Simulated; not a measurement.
# Si_C in SiC (F-43m), charge 0

How does the lattice of SiC (F-43m) respond to Si_C at charge 0, and which states lie at the filling edge? The model is a cell of 54 host atoms with 1 C taken out and 1 Si put in.

Program: an electronic-structure code. Level of theory: plane-wave PAW DFT, r2SCAN; relaxation and single points of a defect supercell. Results are calculated unless marked as measured.

### 1. Set-up

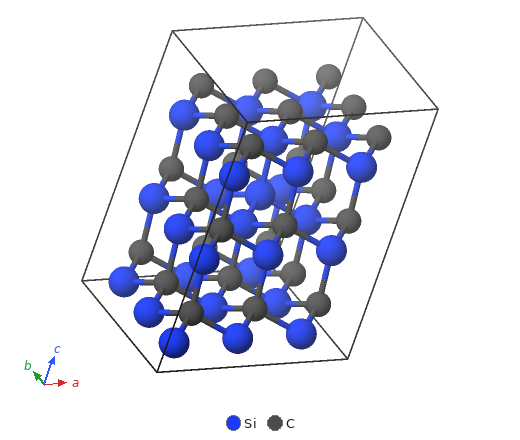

The cell as given, from a free direction (silicon blue, carbon dark grey).

The cell holds 54 atoms: 28 Si and 26 C. Its edges and angles: a = 9.242 Å, b = 9.242 Å, c = 9.242 Å, α = 60.0°, β = 60.0°, γ = 60.0°. It derives from SiC (space group F-43m). Nearest the centre at fractional (0.417, 0.417, 0.417): Si28 at 0.00 Å, Si29 at 1.89 Å, Si45 at 1.89 Å, Si33 at 1.89 Å, Si27 at 1.89 Å, C46 at 3.08 Å, C34 at 3.08 Å, C30 at 3.08 Å.

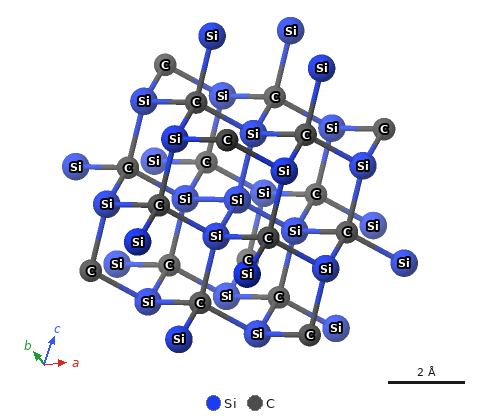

The atoms within 5 Å of the centre.

Screening for the image-charge correction: ε∞ = 7.01, ε0 = 10.34, computed on the host (DFPT, PBEsol, on the LDA cell), and a cell off the functional's own equilibrium shifts the ionic part.

The cell's shortest repeat is 9.2 Å.

### 2. Geometry, r2SCAN

Random displacements of about 0.05 Å break the site symmetry at the start, so that the relaxation can reach a distorted minimum if there is one. Forces are taken on a 2×2×2 shifted mesh.

The input, q0.relax/input.yaml:

```yaml
crystal:
  lattice:
    - [0.0, 6.53484224, 6.53484224]
    - [6.53484224, 0.0, 6.53484224]
    - [6.53484224, 6.53484224, 0.0]
  atoms:
    - { symbol: Si, position: [0.0, 0.0, 0.0] }
    - { symbol: C, position: [0.08333333, 0.08333333, 0.08333333] }
    - { symbol: Si, position: [0.0, 0.0, 0.33333333] }
    - { symbol: C, position: [0.08333333, 0.08333333, 0.41666667] }
    - { symbol: Si, position: [0.0, 0.0, 0.66666667] }
    - { symbol: C, position: [0.08333333, 0.08333333, 0.75] }
    - { symbol: Si, position: [0.0, 0.33333333, 0.0] }
    - { symbol: C, position: [0.08333333, 0.41666667, 0.08333333] }
    - { symbol: Si, position: [0.0, 0.33333333, 0.33333333] }
    - { symbol: C, position: [0.08333333, 0.41666667, 0.41666667] }
    - { symbol: Si, position: [0.0, 0.33333333, 0.66666667] }
    - { symbol: C, position: [0.08333333, 0.41666667, 0.75] }
    - { symbol: Si, position: [0.0, 0.66666667, 0.0] }
    - { symbol: C, position: [0.08333333, 0.75, 0.08333333] }
    - { symbol: Si, position: [0.0, 0.66666667, 0.33333333] }
    - { symbol: C, position: [0.08333333, 0.75, 0.41666667] }
    - { symbol: Si, position: [0.0, 0.66666667, 0.66666667] }
    - { symbol: C, position: [0.08333333, 0.75, 0.75] }
    - { symbol: Si, position: [0.33333333, 0.0, 0.0] }
    - { symbol: C, position: [0.41666667, 0.08333333, 0.08333333] }
    - { symbol: Si, position: [0.33333333, 0.0, 0.33333333] }
    - { symbol: C, position: [0.41666667, 0.08333333, 0.41666667] }
    - { symbol: Si, position: [0.33333333, 0.0, 0.66666667] }
    - { symbol: C, position: [0.41666667, 0.08333333, 0.75] }
    - { symbol: Si, position: [0.33333333, 0.33333333, 0.0] }
    - { symbol: C, position: [0.41666667, 0.41666667, 0.08333333] }
    - { symbol: Si, position: [0.33333333, 0.33333333, 0.33333333] }
    - { symbol: Si, position: [0.41666667, 0.41666667, 0.41666667] }
    - { symbol: Si, position: [0.33333333, 0.33333333, 0.66666667] }
    - { symbol: C, position: [0.41666667, 0.41666667, 0.75] }
    - { symbol: Si, position: [0.33333333, 0.66666667, 0.0] }
    - { symbol: C, position: [0.41666667, 0.75, 0.08333333] }
    - { symbol: Si, position: [0.33333333, 0.66666667, 0.33333333] }
    - { symbol: C, position: [0.41666667, 0.75, 0.41666667] }
    - { symbol: Si, position: [0.33333333, 0.66666667, 0.66666667] }
    - { symbol: C, position: [0.41666667, 0.75, 0.75] }
    - { symbol: Si, position: [0.66666667, 0.0, 0.0] }
    - { symbol: C, position: [0.75, 0.08333333, 0.08333333] }
    - { symbol: Si, position: [0.66666667, 0.0, 0.33333333] }
    - { symbol: C, position: [0.75, 0.08333333, 0.41666667] }
    - { symbol: Si, position: [0.66666667, 0.0, 0.66666667] }
    - { symbol: C, position: [0.75, 0.08333333, 0.75] }
    - { symbol: Si, position: [0.66666667, 0.33333333, 0.0] }
    - { symbol: C, position: [0.75, 0.41666667, 0.08333333] }
    - { symbol: Si, position: [0.66666667, 0.33333333, 0.33333333] }
    - { symbol: C, position: [0.75, 0.41666667, 0.41666667] }
    - { symbol: Si, position: [0.66666667, 0.33333333, 0.66666667] }
    - { symbol: C, position: [0.75, 0.41666667, 0.75] }
    - { symbol: Si, position: [0.66666667, 0.66666667, 0.0] }
    - { symbol: C, position: [0.75, 0.75, 0.08333333] }
    - { symbol: Si, position: [0.66666667, 0.66666667, 0.33333333] }
    - { symbol: C, position: [0.75, 0.75, 0.41666667] }
    - { symbol: Si, position: [0.66666667, 0.66666667, 0.66666667] }
    - { symbol: C, position: [0.75, 0.75, 0.75] }
  host:
    repeats: [3, 3, 3]
    atoms:
      - { symbol: Si, position: [0.0, 0.0, 0.0] }
      - { symbol: C, position: [0.25, 0.25, 0.25] }
basis:
  ecutwfc: 500
  xc_grid: 2
hamiltonian:
  xc: r2scan
kpoints:
  mp_grid: { grid: [2, 2, 2], shift: [0.5, 0.5, 0.5] }
scf:
  occupations: { method: fixed }
  max_iter: 100
output:
  forces: true
  charged_corrections:
    epsilon: 7.01
    static_epsilon: 10.34
    defect_position: [0.416667, 0.416667, 0.416667]
relax:
  f_tol: 0.02
  max_steps: 80
  random_displacement: { amplitude: 0.05, seed: 5665 }
checkpoint:
  write: "../q0.relax.run"
  compress: false
  write_wavefunctions: true
  write_every: 100000
```

Command:

```console
$ dft run input.yaml --threads 4 --pin off --max-ram 7536MiB --backend cpu --events-out ev --progress --plain --runs-dir out
```

Numbers of over 12 decimals in the logs are rounded to 6 here.

What it wrote:

```text
[... repeated set-up lines and file paths are left out, and long positions are rounded to six places ...]
Engine: dft, aarch64-unknown-linux-gnu
Pseudopotentials: kind: paw
Pseudopotential: Si, paw, valence charge 4, recommended cutoff 500 eV (meta_gga), Si.paw
Pseudopotential: C, paw, valence charge 4, recommended cutoff 500 eV (meta_gga), C.paw
Functional definition: r2SCAN
  parameter k0 = 0.174
  parameter k1 = 0.065
  parameter a1 = 4.9479
  exchange = r2scan_x(k0 = k0, k1 = k1, a1 = a1)
  correlation = r2scan_c
Crystal: 54 atoms, lattice volume = 558.130 Å³
Basis set: ecut = 500 eV, 14163 PW (Γ), exchange–correlation on 144×144×144 points (8 copies of the dense FFT grid, shifted against one another)
Bands: 162, of which v1, the nominal top of the filled ones, is band 108 counted from 1 (107 counted from 0)
Symmetry: 1 space group operations
k-points: 4 of 8 (time reversal used)
Non-local potential: Si, projectors of the file, l = 0: 2, l = 1: 2, l = 2: 2
Non-local potential: C, projectors of the file, l = 0: 2, l = 1: 2, l = 2: 1
PAW form: soft (Blöchl's): semilocal exchange-correlation on the pseudo side does not see the compensation charge
PAW frozen core: Si, regenerated for the run's functional (the file was generated under x = pbe(κ = 0.804, μ = 0.219515), c = pbe(β = 0.066725))
PAW frozen core: C, regenerated for the run's functional (the file was generated under x = pbe(κ = 0.804, μ = 0.219515), c = pbe(β = 0.066725))
PAW one-centre angular grid: Si, 302 points (default); XC on 160 Gauss nodes
PAW one-centre angular grid: C, 302 points (default); XC on 239 of its mesh's 2573 points in the sphere
Initial density: superposition of atomic densities (neutral atoms: chi_scale 0, normalization atom), corrected by the library's trained network
Initial wavefunctions: pseudopotential atomic-orbital guess
Functional: x = r2scan, c = r2scan; τ floored in thin density (d = 2e-4 eV/Å³)
SCF iter   1: F=—  HF=-24441.471709 eV  |F-HF|=—  |Δ(HF+E_count)|=         —  Δρ=6.23e-3  dr2=2.13e-1  dr2_τ=5.22e0  ethr=1.77e-3  ⟨swp⟩=5.0  Hψ=2322  notcnv=0  defer=207
preconditioner: auto → Resta (q_TF=auto, 2.329 Å⁻¹)  ε∞=4.3  [insulator: Δε(μ)=1.929 eV  Ē_g=12.704 eV  n_scr=112 (ndim 8)  ℏωp=23.1 eV  f_vac=0.000  ε∞_Penn≈4.3]
SCF iter   2: F=—  HF=-24442.666905 eV  |F-HF|=—  |Δ(HF+E_count)|=    1.20e0  Δρ=4.70e-3  dr2=9.23e-2  dr2_τ=1.33e-3  ethr=9.84e-5  ⟨swp⟩=3.0  Hψ=1129  notcnv=0  defer=208
SCF iter   3: F=—  HF=-24442.657504 eV  |F-HF|=—  |Δ(HF+E_count)|=   9.40e-3  Δρ=1.11e-3  dr2=6.98e-3  dr2_τ=5.63e-4  ethr=4.27e-5  ⟨swp⟩=3.0  Hψ=887  notcnv=0  defer=208
SCF iter   4: F=—  HF=-24442.657641 eV  |F-HF|=—  |Δ(HF+E_count)|=   1.37e-4  Δρ=1.98e-4  dr2=1.42e-4  dr2_τ=4.42e-5  ethr=3.23e-6  ⟨swp⟩=2.0  Hψ=1010  notcnv=0  defer=208
SCF iter   5: F=—  HF=-24442.657696 eV  |F-HF|=—  |Δ(HF+E_count)|=   5.55e-5  Δρ=7.08e-5  dr2=2.27e-5  dr2_τ=1.25e-6  ethr=6.58e-8  ⟨swp⟩=2.0  Hψ=891  notcnv=0  defer=208
SCF iter   6: F=-24442.657709 eV  HF=-24442.657709 eV  |F-HF|=1.32e-8  |Δ(HF+E_count)|=   1.25e-5  Δρ=1.74e-5  dr2=1.56e-6  dr2_τ=1.46e-7  ethr=4.63e-9  ⟨swp⟩=4.0  Hψ=1874  notcnv=0
SCF 1 converged in 6 iterations: F = -24442.657709 eV  dr2 = 1.56e-6
  greatest PAW one-centre occupation: 0.795 electrons in one spin orbital (limit 2), on the Si atom at site 27 (counted from 0), in its partial waves of l = 0
relax step   1: F+E_penalty+E_count = -24442.65770874 eV  Δ(F+E_penalty+E_count) = +0.000e0 eV  max|allowed force component| = 8.303e0 eV/Å  Δτ_max = 0.0000 Å  (6 SCF iters, dr2 threshold 1.00e-5 eV, accepted)
[... the SCF cycles and remarks between the steps are left out from here to the last step ...]
relax step   2: F+E_penalty+E_count = -24447.87785648 eV  Δ(F+E_penalty+E_count) = -5.220e0 eV  max|allowed force component| = 1.966e0 eV/Å  Δτ_max = 0.1971 Å  (5 SCF iters, dr2 threshold 1.00e-4 eV, accepted)
relax step   3: F+E_penalty+E_count = -24448.61428868 eV  Δ(F+E_penalty+E_count) = -7.364e-1 eV  max|allowed force component| = 1.609e-1 eV/Å  Δτ_max = 0.0840 Å  (5 SCF iters, dr2 threshold 1.00e-4 eV, accepted)
relax step   4: F+E_penalty+E_count = -24448.61915265 eV  Δ(F+E_penalty+E_count) = -4.864e-3 eV  max|allowed force component| = 1.165e-2 eV/Å  Δτ_max = 0.0096 Å  (4 SCF iters, dr2 threshold 1.62e-6 eV, accepted)
iter 1 solved again at ethr=3.79e-10 eV; its pass at ethr=3.10e-3 eV (dr2=8.20e-7 eV) is discarded
SCF iter   1: F=—  HF=-24448.619153 eV  |F-HF|=—  |Δ(HF+E_count)|=         —  Δρ=1.23e-5  dr2=8.20e-7  dr2_τ=6.18e-8  ethr=3.79e-10  ⟨swp⟩=1.0  Hψ=1528  notcnv=0  defer=189
SCF iter   2: F=—  HF=-24448.619153 eV  |F-HF|=—  |Δ(HF+E_count)|=   1.29e-7  Δρ=7.36e-6  dr2=2.63e-7  dr2_τ=5.53e-9  ethr=3.79e-10  ⟨swp⟩=2.0  Hψ=844  notcnv=0  defer=189
SCF iter   3: F=-24448.619153 eV  HF=-24448.619153 eV  |F-HF|=1.79e-9  |Δ(HF+E_count)|=   1.17e-7  Δρ=1.56e-6  dr2=1.35e-8  dr2_τ=2.33e-9  ethr=4.63e-11  ⟨swp⟩=4.0  Hψ=1856  notcnv=0
SCF 5 converged in 3 iterations: F = -24448.619153 eV  dr2 = 1.35e-8
relax step   5: F+E_penalty+E_count = -24448.61915287 eV  Δ(F+E_penalty+E_count) = -2.127e-7 eV  max|allowed force component| = 1.153e-2 eV/Å  Δτ_max = 0.0000 Å  (3 SCF iters, accepted)
NSCF: frozen V_eff on 4 k-points
the band table was solved once a step of the walk had ended and its energy, with any forces and stress, was formed, with the checks that follow a solve (3705 applications of the Hamiltonian). They found nothing against the state; [...]
iter 1 solved again at ethr=6.24e-12 eV; its pass at ethr=3.10e-3 eV (dr2=1.35e-8 eV) is discarded
SCF iter   1: F=—  HF=-24448.619153 eV  |F-HF|=—  |Δ(HF+E_count)|=         —  Δρ=1.56e-6  dr2=1.35e-8  dr2_τ=2.33e-9  ethr=6.24e-12  ⟨swp⟩=1.0  Hψ=1812  notcnv=0
SCF iter   2: F=-24448.619153 eV  HF=-24448.619153 eV  |F-HF|=1.90e-9  |Δ(HF+E_count)|=   2.66e-9  Δρ=9.16e-7  dr2=4.40e-9  dr2_τ=1.12e-10  ethr=6.24e-12  ⟨swp⟩=3.0  Hψ=1365  notcnv=0
SCF 6 converged in 2 iterations: F = -24448.619153 eV  dr2 = 4.40e-9
NSCF: frozen V_eff on 4 k-points
the band table was solved once a step of the walk had ended and its energy, with any forces and stress, was formed, with the checks that follow a solve (2328 applications of the Hamiltonian). They found nothing against the state; [...]
SCF converged after 2 iterations
Free energy (F): -24448.619153 eV
Harris-Foulkes:  -24448.619153 eV  (|F-HF|=1.90e-9)
Internal energy: -24448.619153 eV  (E = F + TS)
E sigma→0 (E₀):  -24448.619153 eV
Fermi energy:    10.115151 eV
--- Per-component energies (eV) ---
  E_band       = 725.043273
  E_kinetic    = 3650.790989
  E_local      = -2748.165259  (includes V_loc(G=0)·N_el)
  E_nonlocal   = 1371.512052
  E_hartree    = 873.852751
  E_xc         = -2750.375403
  E_vxc        = -3200.714593  (∫ρ·V_xc dr)
  E_paw        = -17169.610347  (= ΣΔE_a)
  E_vpaw       = -245.496497  (= ΣTr[D̂ρ^β])
  E_aug_tail   = 0.000225  (compensation charges beyond the density's cutoff)
  E_vtau       = 149.410815  (kinetic-family band-sum trace: ∫τ·v_τ [+ j·A + Jᵃ·Aᵃ] dr)
  E_ewald      = -7673.839920
  E_core_change = -2.784241  (= ΣΔE_core)
  E_smearing   = -0.000000  (= −TS)
  E_closure    = 0.000000  (closes the sum)
  Σ components = -24448.619153   (vs F -24448.619153, Δ=0.00e0)
--- Forces (eV/Å), atoms counted from 1 ---
  atom   1  Si     0.00204658     0.00251164     0.00152475
  atom   2  C     -0.00077134    -0.00032695    -0.00069785
  [... 23 atoms left out ...]
  atom  26  C      0.00075752     0.00012792    -0.00157141
  atom  27  Si    -0.00783611    -0.01012025    -0.00741463
  atom  28  Si     0.00277801     0.00302411     0.00521678
  atom  29  Si     0.00928962     0.00359863    -0.00690697
  atom  30  C     -0.00247633    -0.00329862     0.00040982
  [... 1 atom left out ...]
  atom  32  C      0.00031769     0.00063154    -0.00013264
  atom  33  Si     0.00588499    -0.01000771     0.00340947
  atom  34  C     -0.00007620     0.00225355     0.00027584
  [... 10 atoms left out ...]
  atom  45  Si    -0.01154715     0.00632953     0.00104659
  atom  46  C     -0.00052481     0.00070963     0.00150636
  [... 8 atoms left out ...]
  max |Σ_I F_I| component: 9.65e-4 eV/Å
--- Band table (eV) ---
  k-point 0: bands = ["-6.5986", "-5.5148", "-4.8689", "-4.8686", [... 154 left out ...] "17.9312", "18.3158", "18.3933", "18.4361"]
  k-point 1: bands = ["-6.2369", "-5.8660", "-5.4934", "-5.1957", [... 154 left out ...] "18.1651", "18.1943", "18.2737", "18.3288"]
  [... further k-points left out ...]
--- Relaxed structure (5 steps of the walk, 5 accepted, 0 SCFs on fresh bases) ---
  F+E_penalty+E_count = -24448.61915287 eV   max|allowed force component| = 1.153e-2 eV/Å
  atoms:
    - { symbol: Si, position: [0.000267, 5.54125234497721e-6, -0.000296] }
    - { symbol: C, position: [0.083646, 0.083391, 0.083086] }
    [... 23 atoms left out ...]
    - { symbol: C, position: [0.417177, 0.416911, 0.077197] }
    - { symbol: Si, position: [0.323073, 0.322799, 0.322547] }
    - { symbol: Si, position: [0.416854, 0.416577, 0.416326] }
    - { symbol: Si, position: [0.323052, 0.322749, 0.697627] }
    - { symbol: C, position: [0.417187, 0.416918, 0.754776] }
    [... 1 atom left out ...]
    - { symbol: C, position: [0.417211, 0.755117, 0.077137] }
    - { symbol: Si, position: [0.323069, 0.697885, 0.322478] }
    - { symbol: C, position: [0.417190, 0.755047, 0.416620] }
    [... 10 atoms left out ...]
    - { symbol: Si, position: [0.698159, 0.322832, 0.322469] }
    - { symbol: C, position: [0.755301, 0.416943, 0.416635] }
    [... 8 atoms left out ...]
```

It took 2 min on 4 threads of Arm Neoverse V1, shared host; peak memory 2.7 GiB; 7.7 min of CPU time.

Relaxation path:

```
step  energy less that of the first step (eV)  largest force component (eV/Å)
   1                                   0.0000                          8.3029
   2                                  -5.2201                          1.9662
   3                                  -5.9566                          0.1609
   4                                  -5.9614                          0.0116
   5                                  -5.9614                          0.0115
```

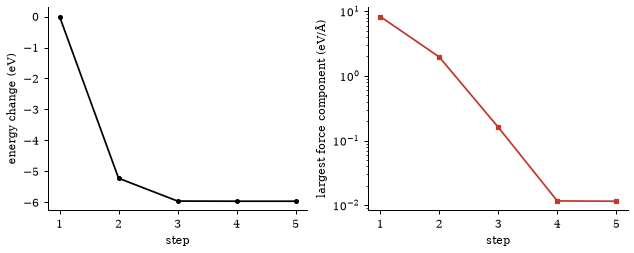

Energy and largest force along the relaxation.

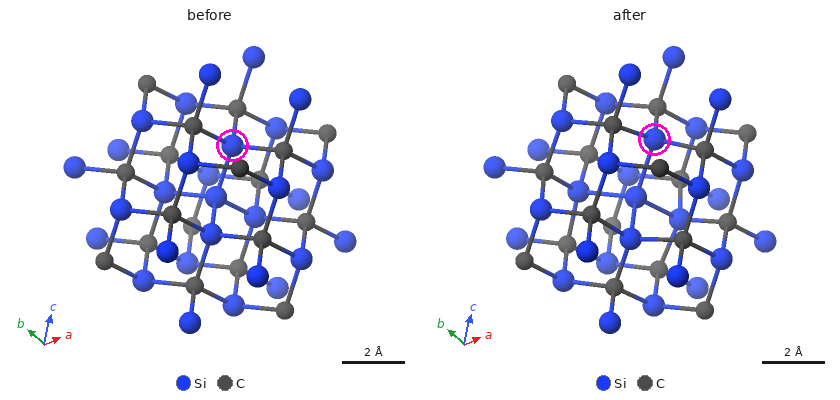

Before and after: the atoms that start within 5 Å of the centre. Si29, which moves most, is ringed if it is among them.

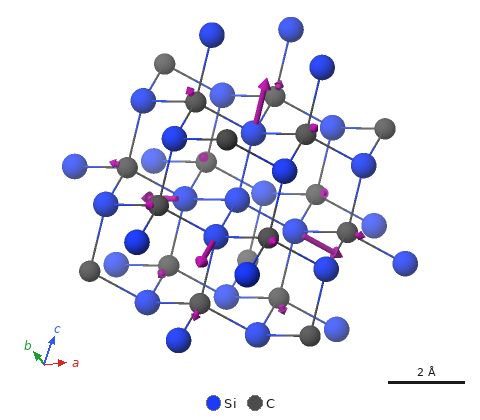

Displacements in the relaxation from the typed sites near the centre, exaggerated, the mean shift taken out; the longest in the cell stands for 0.24 Å.

The atoms that moved most (Å, from the sites as typed, ahead of the random displacement, the mean shift of all atoms taken out):

```
atom      dx      dy      dz  length
Si29   0.136   0.136  -0.137   0.236
Si27  -0.136  -0.136  -0.137   0.236
Si45  -0.137   0.136   0.136   0.236
Si33   0.136  -0.137   0.136   0.236
 C24  -0.004   0.036  -0.036   0.051
 C32  -0.004  -0.036   0.036   0.051
 C44  -0.036  -0.004   0.036   0.051
 C12   0.036  -0.004  -0.036   0.051
```

The largest force component ends at 0.0115 eV/Å, within the tolerance of 0.02 eV/Å. The energy fell by 5.96 eV, counted from the randomly displaced start.

Neighbours of Si28 at the end:

```
atom  distance (Å)
Si29         2.123
Si45         2.123
Si33         2.123
Si27         2.123
 C46         3.131
 C34         3.131
 C30         3.131
 C10         3.131
 C40         3.131
 C22         3.131
 C26         3.131
 C12         3.131
 C16         3.131
 C24         3.131
 C44         3.132
 C32         3.132
```

(Part 1 of 2 ends here.)

[Logs are printed without paths, hosts, clocks, repeated set-up lines and the standing remarks that a program may print on its own settings, such as how far it seeks lower states.]

[Hosts, paths, dates, database ids (printed as entryN), source tags and the programs' standing remarks are cut or masked in the printed files.]

[A defect's name tells the site on which it was built; relaxed atoms can leave that site.]

[For some hosts the program warned that the k-mesh of the response run may be too coarse for force constants and the static dielectric constant; such warnings are not shown here.]
